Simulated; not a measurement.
**H2: geometry relaxation**

The run: geometry relaxation of H2. Method and program: RKS PBE0-D4/def2-TZVP.

Figures and captions count atoms from 1; the log counts them from 0 in places.

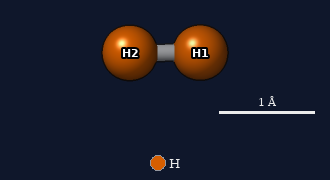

The input geometry (ball-and-stick view, seen on its broad side; atoms are numbered from 1 in the order of the input). Bond lengths as drawn: H–H 0.75 Å.

Input file:
```yaml
crystal:
  periodic: [false, false, false]
  atoms:
    - {symbol: H, position_ang: [0.050579, 0.251807, 1.715489]}
    - {symbol: H, position_ang: [0.216856, 0.101938, 2.428931]}
basis:
  gaussian: {orbitals: def2-TZVP}
hamiltonian: {xc: pbe0, dispersion: d4}
relax: {f_tol: 0.005, max_steps: 200}
```

Machine: 2 threads of Arm Neoverse V1, 23 GiB of memory available, shared host.

Launched with:
```bash
dft run in.yaml --threads 2 --pin off --events-out ev --progress --plain --max-ram 5222MiB
```

Output:
```
Functional definition: PBE0
  name "PBE0"
  cite "Adamo & Barone, J. Chem. Phys. 110, 6158 (1999) doi:10.1063/1.478522"
  cite "Perdew, Burke & Ernzerhof, Phys. Rev. Lett. 77, 3865 (1996) doi:10.1103/PhysRevLett.77.3865"
  parent pbe
  parameter a = 0.25
  parameter kappa = 0.804
  parameter beta = 0.06672455060314922
  exchange = (1 - a)*pbe_x(kappa = kappa, mu = beta*pi^2/3) + a*exact_x
  correlation = pbe_c(beta = beta)
88 factors; their error is unknown
mean field evaluation 1: about -31.7047 eV, gradient 5.0e0 eV
mean field evaluation 2: about -31.7888 eV, gradient 7.3e-1 eV
mean field evaluation 4: about -31.7886 eV, gradient 6.0e-2 eV
mean field evaluation 8: about -31.7886 eV, gradient 1.7e-5 eV
mean field -31.78860506 eV, -1.1682096888 hartree, gradient 1.7e-5 eV, S^2 0.000000; 0 other end points of the search recorded, 0 dependent functions left out
the calculation of the forces begins
reference -31.78862093 eV, -1.1682102722 hartree; 1, 1 occupied and 11, 11 virtual orbitals, 88 factors
relax step   1: F+E_penalty+E_count = -31.79021215 eV  Δ(F+E_penalty+E_count) = +0.000e0 eV  max|allowed force component| = 5.549e-2 eV/Å  Δτ_max = 0.0000 Å  (15 SCF iters, accepted)
these checks for a lower state are left out or cut short: starts, cluster_reference, orbital_swaps, neighbouring_geometries, increment
88 factors; their error is unknown
mean field evaluation 16: about -31.7887 eV, gradient 6.8e-6 eV
mean field -31.78865272 eV, -1.1682114404 hartree, gradient 6.8e-6 eV, S^2 0.000000; 0 other end points of the search recorded, 0 dependent functions left out
the calculation of the forces begins
reference -31.78866858 eV, -1.1682120233 hartree; 1, 1 occupied and 11, 11 virtual orbitals, 88 factors
relax step   2: F+E_penalty+E_count = -31.79025927 eV  Δ(F+E_penalty+E_count) = -4.712e-5 eV  max|allowed force component| = 1.289e-3 eV/Å  Δτ_max = 0.0008 Å  (14 SCF iters, accepted)
88 factors; their error is unknown
mean field -31.78865272 eV, -1.1682114404 hartree, gradient 6.8e-6 eV, S^2 0.000000; 1 other end points of the search recorded, 0 dependent functions left out
the calculation of the forces begins
reference -31.78866858 eV, -1.1682120233 hartree; 1, 1 occupied and 11, 11 virtual orbitals, 88 factors
Total energy: -31.79027514 eV, -1.1682710630 hartree
Atom 0 at     0.050755     0.251649     1.716243 Å, force     0.000300    -0.000271     0.001289 eV/Å
Atom 1 at     0.216680     0.102096     2.428177 Å, force    -0.000300     0.000271    -0.001289 eV/Å
Dipole moment:     0.000000    -0.000000     0.000000 e Å
```

Trajectory as extended XYZ (Å, eV, eV/Å), 2 frames, from step=1 to step=2:
```
2
Properties=species:S:1:pos:R:3:forces:R:3 step=1 energy=-31.79021
H     0.0506    0.2518    1.7155    0.0129  -0.0117   0.0555
H     0.2169    0.1019    2.4289   -0.0129   0.0117  -0.0555
2
Properties=species:S:1:pos:R:3:forces:R:3 step=2 energy=-31.79026
H     0.0508    0.2516    1.7162    0.0003  -0.0003   0.0013
H     0.2167    0.1021    2.4282   -0.0003   0.0003  -0.0013
```

Results in brief:

```tsv
quantity	value
outcome	converged
total energy	−31.7903 eV
mean-field energy	−31.7887 eV
dispersion energy	−0.0016 eV
SCF solution under orbital rotations	stable
largest force (length of the vector) at the end	0.001 eV/Å
dipole moment	0.00 D
peak memory	0.29 GiB
```

The PBE0-D4/def2-TZVP relaxation behind this (2 atoms in its input) took 0.15 s (wall time) on 2 threads of Arm Neoverse V1. The machine was shared, so the time is rough. The program was a development build.
